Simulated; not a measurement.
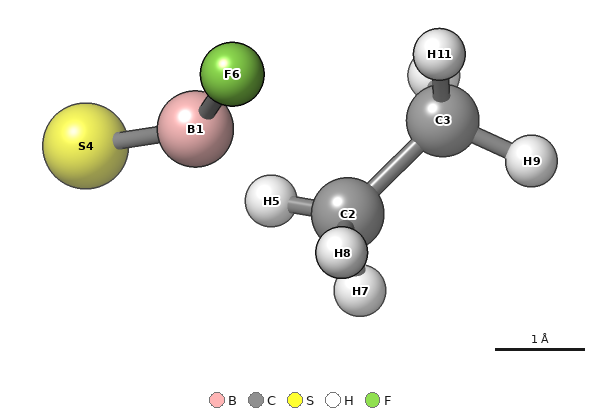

Fig. 1: The starting structure (ball-and-stick view, seen at a tilt; atoms are numbered from 1 in the order of the input). Bond lengths as drawn: B–F 1.35 Å, B–S 1.62 Å, C–C 1.51 Å and C–H 1.03 to 1.11 Å.

**Geometry relaxation of C2H6BFS (part 1 of 3)**

The run: geometry relaxation of C2H6BFS. Method and program: RKS PBE0-D4/def2-TZVP.

The geometry is a transition state displaced along its imaginary mode. The reaction was set up to form C2–H5 and to break B1–C2 and S4–H5 (atoms counted from 1 in the order of the input); sticks are drawn by distance alone. Figures and captions count atoms from 1; the log counts them from 0 in places.

The input
```yaml
crystal:
  periodic: [false, false, false]
  atoms:
    - {symbol: B, position_ang: [0.669360, -0.099261, 1.488833]}
    - {symbol: C, position_ang: [-0.129724, 0.626936, -0.193525]}
    - {symbol: C, position_ang: [-0.525536, -0.560168, -1.046055]}
    - {symbol: S, position_ang: [2.201692, 0.265422, 1.867384]}
    - {symbol: H, position_ang: [0.817389, 0.601021, 0.204161]}
    - {symbol: F, position_ang: [-0.434969, -0.778035, 1.875473]}
    - {symbol: H, position_ang: [0.260720, 1.471792, -0.784222]}
    - {symbol: H, position_ang: [-0.954563, 1.058033, 0.411463]}
    - {symbol: H, position_ang: [-1.168364, -0.240112, -1.880543]}
    - {symbol: H, position_ang: [0.349149, -1.042730, -1.468673]}
    - {symbol: H, position_ang: [-1.084954, -1.302899, -0.474395]}
basis:
  gaussian: {orbitals: def2-TZVP}
hamiltonian: {xc: pbe0, dispersion: d4}
relax: {f_tol: 0.005, max_steps: 200}
```

Machine: 4 threads of Arm Neoverse V2, 23 GiB of memory available, shared host.

Run as:
```bash
dft run in.yaml --threads 4 --pin off --events-out ev --progress --plain --max-ram 9574MiB
```

The program's output
```
Functional definition: PBE0
  name "PBE0"
  cite "Adamo & Barone, J. Chem. Phys. 110, 6158 (1999) doi:10.1063/1.478522"
  cite "Perdew, Burke & Ernzerhof, Phys. Rev. Lett. 77, 3865 (1996) doi:10.1103/PhysRevLett.77.3865"
  parent pbe
  parameter a = 0.25
  parameter kappa = 0.804
  parameter beta = 0.06672455060314922
  exchange = (1 - a)*pbe_x(kappa = kappa, mu = beta*pi^2/3) + a*exact_x
  correlation = pbe_c(beta = beta)
1220 factors; their error is unknown
mean field evaluation 1: about -16386.3647 eV, gradient 5.7e1 eV
mean field evaluation 2: about -16383.8867 eV, gradient 6.4e1 eV
mean field evaluation 4: about -16393.4166 eV, gradient 4.1e0 eV
mean field evaluation 8: about -16393.4615 eV, gradient 8.9e-2 eV
mean field evaluation 16: about -16393.4838 eV, gradient 1.5e-4 eV
mean field -16393.48381306 eV, -602.4494182276 hartree, gradient 2.9e-5 eV, S^2 0.000000; 0 other end points of the search recorded, 0 dependent functions left out
the calculation of the forces begins
reference -16393.48384278 eV, -602.4494193196 hartree; 24, 24 occupied and 173, 173 virtual orbitals, 1220 factors
relax step   1: F+E_penalty+E_count = -16393.66171646 eV  Δ(F+E_penalty+E_count) = +0.000e0 eV  max|allowed force component| = 3.983e0 eV/Å  Δτ_max = 0.0000 Å  (28 SCF iters, accepted)
these checks for a lower state are left out or cut short: starts, cluster_reference, orbital_swaps, neighbouring_geometries, increment
1220 factors; their error is unknown
mean field -16393.90952194 eV, -602.4650627402 hartree, gradient 7.9e-6 eV, S^2 0.000000; 0 other end points of the search recorded, 0 dependent functions left out
[... from here on the field's lines of each further geometry are left out, up to the last ...]
relax step   2: F+E_penalty+E_count = -16394.08984022 eV  Δ(F+E_penalty+E_count) = -4.281e-1 eV  max|allowed force component| = 1.618e0 eV/Å  Δτ_max = 0.1782 Å  (32 SCF iters, accepted)
relax step   3: F+E_penalty+E_count = -16394.40937192 eV  Δ(F+E_penalty+E_count) = -3.195e-1 eV  max|allowed force component| = 1.608e0 eV/Å  Δτ_max = 0.1947 Å  (31 SCF iters, accepted)
relax step   4: F+E_penalty+E_count = -16394.50141000 eV  Δ(F+E_penalty+E_count) = -9.204e-2 eV  max|allowed force component| = 1.236e0 eV/Å  Δτ_max = 0.1990 Å  (39 SCF iters, accepted)
relax step   5: F+E_penalty+E_count = -16394.58526842 eV  Δ(F+E_penalty+E_count) = -8.386e-2 eV  max|allowed force component| = 1.697e0 eV/Å  Δτ_max = 0.1849 Å  (33 SCF iters, accepted)
relax step   6: F+E_penalty+E_count = -16394.78323926 eV  Δ(F+E_penalty+E_count) = -1.980e-1 eV  max|allowed force component| = 1.564e0 eV/Å  Δτ_max = 0.2000 Å  (32 SCF iters, accepted)
relax step   7: F+E_penalty+E_count = -16394.97315391 eV  Δ(F+E_penalty+E_count) = -1.899e-1 eV  max|allowed force component| = 1.481e0 eV/Å  Δτ_max = 0.2000 Å  (37 SCF iters, accepted)
relax step   8: F+E_penalty+E_count = -16395.02979848 eV  Δ(F+E_penalty+E_count) = -5.664e-2 eV  max|allowed force component| = 5.358e-1 eV/Å  Δτ_max = 0.1956 Å  (30 SCF iters, accepted)
relax step   9: F+E_penalty+E_count = -16395.04050074 eV  Δ(F+E_penalty+E_count) = -1.070e-2 eV  max|allowed force component| = 4.100e-1 eV/Å  Δτ_max = 0.1703 Å  (31 SCF iters, accepted)
relax step  10: F+E_penalty+E_count = -16395.03417861 eV  Δ(F+E_penalty+E_count) = +6.322e-3 eV  max|allowed force component| = 6.323e-1 eV/Å  Δτ_max = 0.1055 Å  (33 SCF iters, rejected (line search))
relax step  11: F+E_penalty+E_count = -16395.04549796 eV  Δ(F+E_penalty+E_count) = -4.997e-3 eV  max|allowed force component| = 4.948e-2 eV/Å  Δτ_max = 0.0515 Å  (32 SCF iters, accepted)
relax step  12: F+E_penalty+E_count = -16395.04733819 eV  Δ(F+E_penalty+E_count) = -1.840e-3 eV  max|allowed force component| = 4.089e-2 eV/Å  Δτ_max = 0.0583 Å  (31 SCF iters, accepted)
relax step  13: F+E_penalty+E_count = -16395.04806553 eV  Δ(F+E_penalty+E_count) = -7.273e-4 eV  max|allowed force component| = 1.809e-1 eV/Å  Δτ_max = 0.1468 Å  (31 SCF iters, accepted)
relax step  14: F+E_penalty+E_count = -16395.05082102 eV  Δ(F+E_penalty+E_count) = -2.755e-3 eV  max|allowed force component| = 5.844e-2 eV/Å  Δτ_max = 0.0103 Å  (33 SCF iters, accepted)
relax step  15: F+E_penalty+E_count = -16395.05153702 eV  Δ(F+E_penalty+E_count) = -7.160e-4 eV  max|allowed force component| = 2.692e-2 eV/Å  Δτ_max = 0.0447 Å  (32 SCF iters, accepted)
relax step  16: F+E_penalty+E_count = -16395.05205375 eV  Δ(F+E_penalty+E_count) = -5.167e-4 eV  max|allowed force component| = 5.333e-2 eV/Å  Δτ_max = 0.0676 Å  (31 SCF iters, accepted)
relax step  17: F+E_penalty+E_count = -16395.05226365 eV  Δ(F+E_penalty+E_count) = -2.099e-4 eV  max|allowed force component| = 1.156e-1 eV/Å  Δτ_max = 0.0744 Å  (31 SCF iters, accepted)
relax step  18: F+E_penalty+E_count = -16395.05263041 eV  Δ(F+E_penalty+E_count) = -3.668e-4 eV  max|allowed force component| = 9.537e-2 eV/Å  Δτ_max = 0.0314 Å  (32 SCF iters, accepted)
relax step  19: F+E_penalty+E_count = -16395.05309871 eV  Δ(F+E_penalty+E_count) = -4.683e-4 eV  max|allowed force component| = 1.147e-1 eV/Å  Δτ_max = 0.0811 Å  (30 SCF iters, accepted)
relax step  20: F+E_penalty+E_count = -16395.05337372 eV  Δ(F+E_penalty+E_count) = -2.750e-4 eV  max|allowed force component| = 1.610e-1 eV/Å  Δτ_max = 0.0601 Å  (30 SCF iters, accepted)
relax step  21: F+E_penalty+E_count = -16395.05375996 eV  Δ(F+E_penalty+E_count) = -3.862e-4 eV  max|allowed force component| = 1.271e-1 eV/Å  Δτ_max = 0.0311 Å  (32 SCF iters, accepted)
relax step  22: F+E_penalty+E_count = -16395.05447740 eV  Δ(F+E_penalty+E_count) = -7.174e-4 eV  max|allowed force component| = 8.211e-2 eV/Å  Δτ_max = 0.0934 Å  (30 SCF iters, accepted)
relax step  23: F+E_penalty+E_count = -16395.05466793 eV  Δ(F+E_penalty+E_count) = -1.905e-4 eV  max|allowed force component| = 2.002e-1 eV/Å  Δτ_max = 0.1310 Å  (32 SCF iters, accepted)
relax step  24: F+E_penalty+E_count = -16395.05549473 eV  Δ(F+E_penalty+E_count) = -8.268e-4 eV  max|allowed force component| = 6.688e-2 eV/Å  Δτ_max = 0.0215 Å  (33 SCF iters, accepted)
relax step  25: F+E_penalty+E_count = -16395.05592603 eV  Δ(F+E_penalty+E_count) = -4.313e-4 eV  max|allowed force component| = 5.169e-2 eV/Å  Δτ_max = 0.0550 Å  (31 SCF iters, accepted)
relax step  26: F+E_penalty+E_count = -16395.05510062 eV  Δ(F+E_penalty+E_count) = +8.254e-4 eV  max|allowed force component| = 3.058e-1 eV/Å  Δτ_max = 0.1494 Å  (31 SCF iters, rejected (line search))
relax step  27: F+E_penalty+E_count = -16395.05500000 eV  Δ(F+E_penalty+E_count) = +9.260e-4 eV  max|allowed force component| = 1.342e-1 eV/Å  Δτ_max = 0.0127 Å  (33 SCF iters, rejected (line search))
relax step  28: F+E_penalty+E_count = -16395.05602006 eV  Δ(F+E_penalty+E_count) = -9.403e-5 eV  max|allowed force component| = 3.118e-3 eV/Å  Δτ_max = 0.0062 Å  (33 SCF iters, accepted)
relax step  29: F+E_penalty+E_count = -16395.05651933 eV  Δ(F+E_penalty+E_count) = -4.993e-4 eV  max|allowed force component| = 7.126e-2 eV/Å  Δτ_max = 0.0886 Å  (31 SCF iters, accepted)
relax step  30: F+E_penalty+E_count = -16395.05631839 eV  Δ(F+E_penalty+E_count) = +2.009e-4 eV  max|allowed force component| = 2.067e-1 eV/Å  Δτ_max = 0.1063 Å  (32 SCF iters, rejected (line search))
relax step  31: F+E_penalty+E_count = -16395.05689875 eV  Δ(F+E_penalty+E_count) = -3.794e-4 eV  max|allowed force component| = 3.225e-2 eV/Å  Δτ_max = 0.0516 Å  (30 SCF iters, accepted)
relax step  32: F+E_penalty+E_count = -16395.05719258 eV  Δ(F+E_penalty+E_count) = -2.938e-4 eV  max|allowed force component| = 7.258e-2 eV/Å  Δτ_max = 0.0730 Å  (31 SCF iters, accepted)
relax step  33: F+E_penalty+E_count = -16395.05737645 eV  Δ(F+E_penalty+E_count) = -1.839e-4 eV  max|allowed force component| = 7.406e-2 eV/Å  Δτ_max = 0.0426 Å  (30 SCF iters, accepted)
relax step  34: F+E_penalty+E_count = -16395.05755701 eV  Δ(F+E_penalty+E_count) = -1.806e-4 eV  max|allowed force component| = 6.319e-2 eV/Å  Δτ_max = 0.0347 Å  (32 SCF iters, accepted)
relax step  35: F+E_penalty+E_count = -16395.05772241 eV  Δ(F+E_penalty+E_count) = -1.654e-4 eV  max|allowed force component| = 4.226e-2 eV/Å  Δτ_max = 0.0369 Å  (32 SCF iters, accepted)
relax step  36: F+E_penalty+E_count = -16395.05782082 eV  Δ(F+E_penalty+E_count) = -9.841e-5 eV  max|allowed force component| = 2.515e-2 eV/Å  Δτ_max = 0.0314 Å  (32 SCF iters, accepted)
relax step  37: F+E_penalty+E_count = -16395.05788617 eV  Δ(F+E_penalty+E_count) = -6.535e-5 eV  max|allowed force component| = 2.779e-2 eV/Å  Δτ_max = 0.0419 Å  (31 SCF iters, accepted)
relax step  38: F+E_penalty+E_count = -16395.05767282 eV  Δ(F+E_penalty+E_count) = +2.133e-4 eV  max|allowed force component| = 1.280e-1 eV/Å  Δτ_max = 0.0456 Å  (31 SCF iters, rejected (line search))
relax step  39: F+E_penalty+E_count = -16395.05792817 eV  Δ(F+E_penalty+E_count) = -4.200e-5 eV  max|allowed force component| = 2.657e-3 eV/Å  Δτ_max = 0.0218 Å  (32 SCF iters, accepted)
relax step  40: F+E_penalty+E_count = -16395.05793947 eV  Δ(F+E_penalty+E_count) = -1.131e-5 eV  max|allowed force component| = 5.432e-3 eV/Å  Δτ_max = 0.0129 Å  (31 SCF iters, accepted)
relax step  41: F+E_penalty+E_count = -16395.05794576 eV  Δ(F+E_penalty+E_count) = -6.281e-6 eV  max|allowed force component| = 1.517e-2 eV/Å  Δτ_max = 0.0259 Å  (32 SCF iters, accepted)
the calculation of the forces begins
reference -16394.90548192 eV, -602.5016635943 hartree; 24, 24 occupied and 173, 173 virtual orbitals, 1220 factors
relax step  42: F+E_penalty+E_count = -16395.05795044 eV  Δ(F+E_penalty+E_count) = -4.683e-6 eV  max|allowed force component| = 3.624e-3 eV/Å  Δτ_max = 0.0060 Å  (33 SCF iters, accepted)
1220 factors; their error is unknown
mean field evaluation 320: about -16394.8818 eV, gradient 2.8e-1 eV
```

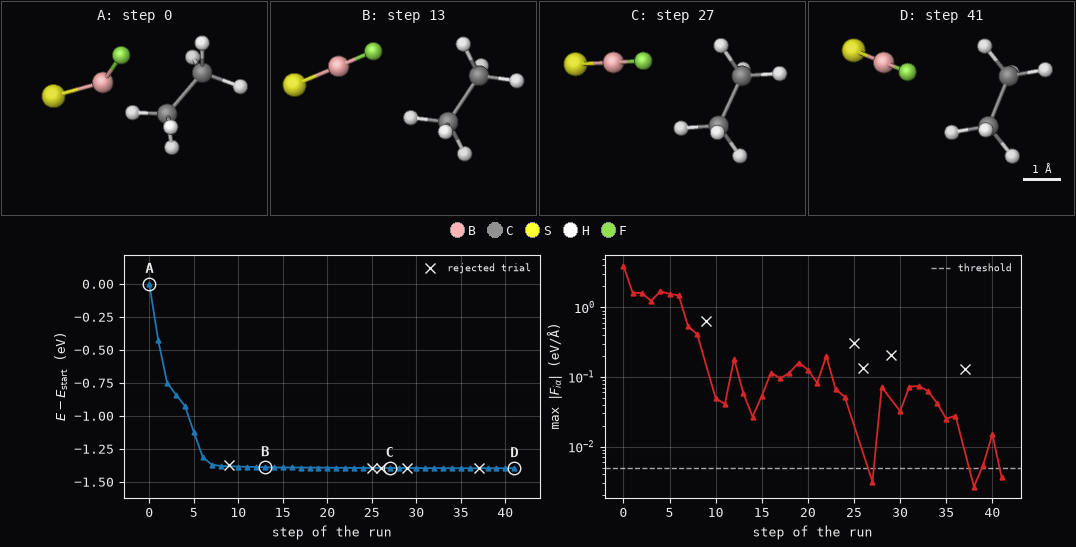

Fig. 2: Frames of the relaxation (ball-and-stick view, seen at a tilt) above the curves, on which the letters mark them (the first geometry is step 0 here and step 1 in the log).

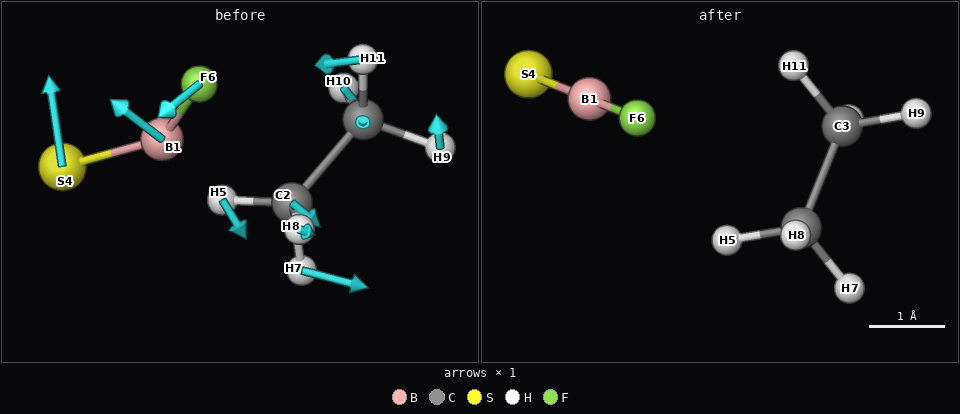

Fig. 3: Before (left) and after (right) the relaxation, at one scale (ball-and-stick view, seen at a tilt). The teal arrows give the displacements, at true length. The largest move after the best rigid fit is that of S4, 1.25 Å. Largest moves by element: S 1.25 Å, B 1.06 Å, F 0.96 Å, H 0.94 Å, C 0.54 Å. Among the contacts that change: B1–F6 1.353 → 1.278 Å, C2–H5 1.028 → 1.093 Å, C2–H8 1.110 → 1.093 Å, B1–S4 1.620 → 1.610 Å. Among the angles that change: S4–B1–F6 144.9° → 179.5°, H5–C2–H7 84.3° → 107.4°, H5–C2–H8 118.9° → 107.9°. The energy falls by 1.396 eV in 41 geometry steps. The largest force component goes from 4 to 0.0036 eV/Å. The line search rejected the trial steps at points 9, 25, 26, 29, 37 (counted from 0) and went back. (Atoms are counted from 1 in the order of the input.)

```
mean field -16394.90544791 eV, -602.5016623445 hartree, gradient 1.6e-5 eV, S^2 0.000000; 1 other end points of the search recorded, 0 dependent functions left out
the calculation of the forces begins
reference -16394.90548192 eV, -602.5016635943 hartree; 24, 24 occupied and 173, 173 virtual orbitals, 1220 factors
Total energy: -16395.05798445 eV, -602.5072679591 hartree
Atom 0 at     0.743234    -0.460805     2.451357 Å, force     0.000755    -0.000047     0.000480 eV/Å
Atom 1 at    -0.263136     0.899578    -0.664266 Å, force     0.000481     0.001021    -0.000065 eV/Å
Atom 2 at    -0.374938    -0.531799    -1.159218 Å, force     0.000120    -0.001609    -0.000027 eV/Å
Atom 3 at     2.276444    -0.860240     2.167231 Å, force    -0.003624     0.000955     0.000466 eV/Å
Atom 4 at     0.729404     1.101534    -0.253411 Å, force    -0.000927    -0.000219    -0.000217 eV/Å
Atom 5 at    -0.473393    -0.149202     2.685555 Å, force     0.002730    -0.000870    -0.000848 eV/Å
Atom 6 at    -0.432944     1.614464    -1.472766 Å, force    -0.000000    -0.000815     0.000959 eV/Å
Atom 7 at    -0.998579     1.113017     0.115865 Å, force     0.000759    -0.000105    -0.000597 eV/Å
Atom 8 at    -1.369031    -0.738293    -1.562689 Å, force     0.001050     0.000136     0.000325 eV/Å
Atom 9 at     0.351414    -0.735974    -1.949145 Å, force    -0.001185     0.000270     0.000753 eV/Å
Atom 10 at    -0.188274    -1.252280    -0.358611 Å, force    -0.000160     0.001284    -0.001228 eV/Å
Dipole moment:    -0.228702     0.065644     0.016502 e Å
```

Trajectory as extended XYZ (Å, eV, eV/Å), 42 frames, from step=1 to step=42
```
11
Properties=species:S:1:pos:R:3:forces:R:3 step=1 energy=-16393.66172
B     0.6694   -0.0993    1.4888   -1.9553  -1.3966   1.2078
C    -0.1297    0.6269   -0.1935   -3.9835   1.0335  -2.2134
C    -0.5255   -0.5602   -1.0461   -0.4338   0.1654  -0.2580
S     2.2017    0.2654    1.8674    1.5373   0.2557   0.6289
H     0.8174    0.6010    0.2042    2.9437  -0.4880   1.5989
F    -0.4350   -0.7780    1.8755    1.1765   0.7625  -0.5518
H     0.2607    1.4718   -0.7842   -0.4307   0.0528  -0.3558
H    -0.9546    1.0580    0.4115    0.6818  -0.2815  -0.2275
H    -1.1684   -0.2401   -1.8805    0.1920  -0.0695   0.2470
H     0.3491   -1.0427   -1.4687    0.1813  -0.0990  -0.0985
H    -1.0850   -1.3029   -0.4744    0.0908   0.0648   0.0226
11
Properties=species:S:1:pos:R:3:forces:R:3 step=2 energy=-16394.08984
B     0.7146   -0.1005    1.5510   -0.6403  -1.1003   1.4379
C    -0.1420    0.6377   -0.2361   -1.1168   1.0026  -1.6177
C    -0.5533   -0.5543   -1.0738   -0.0965  -0.0351   0.0547
S     2.2397    0.2660    2.0415    0.2743   0.1358   0.0445
H     0.8531    0.5738    0.2162    0.6473  -0.3201   0.4651
F    -0.3942   -0.7788    1.8512    0.8084   0.5725  -0.3902
H     0.2059    1.4797   -0.8618   -0.2689  -0.1077  -0.0581
H    -0.9373    1.0523    0.3899    0.2551  -0.1362   0.0472
H    -1.2211   -0.2456   -1.8839    0.0662   0.0080   0.1037
H     0.3165   -1.0347   -1.5215    0.0259  -0.0169  -0.0517
H    -1.0818   -1.2956   -0.4729    0.0452  -0.0027  -0.0354
11
Properties=species:S:1:pos:R:3:forces:R:3 step=3 energy=-16394.40937
B     0.7844   -0.1625    1.6962    0.9625  -0.2349   1.6085
C    -0.1651    0.6878   -0.3426    0.8580  -0.0571  -0.0351
C    -0.5856   -0.5393   -1.1225    0.1079   0.0602   0.0186
S     2.2908    0.2921    2.2275   -0.6553  -0.0944  -0.5203
H     0.8251    0.4983    0.2386   -0.9084   0.1849  -0.5378
F    -0.3132   -0.8146    1.9412   -0.0303   0.2158  -0.5559
H     0.1733    1.5180   -0.9768   -0.0591  -0.1483   0.0375
H    -0.9291    1.0677    0.3267   -0.1150   0.0496   0.1119
H    -1.2824   -0.2524   -1.9084   -0.1025  -0.0538  -0.0768
H     0.2774   -1.0168   -1.5945   -0.0787   0.0374  -0.0275
H    -1.0754   -1.2783   -0.4856    0.0210   0.0404  -0.0231
```

Run time: the PBE0-D4/def2-TZVP run behind this (11 atoms in its input) took 1.7 min of wall time on 4 threads of Arm Neoverse V2. The machine was shared, and the program was a development build.
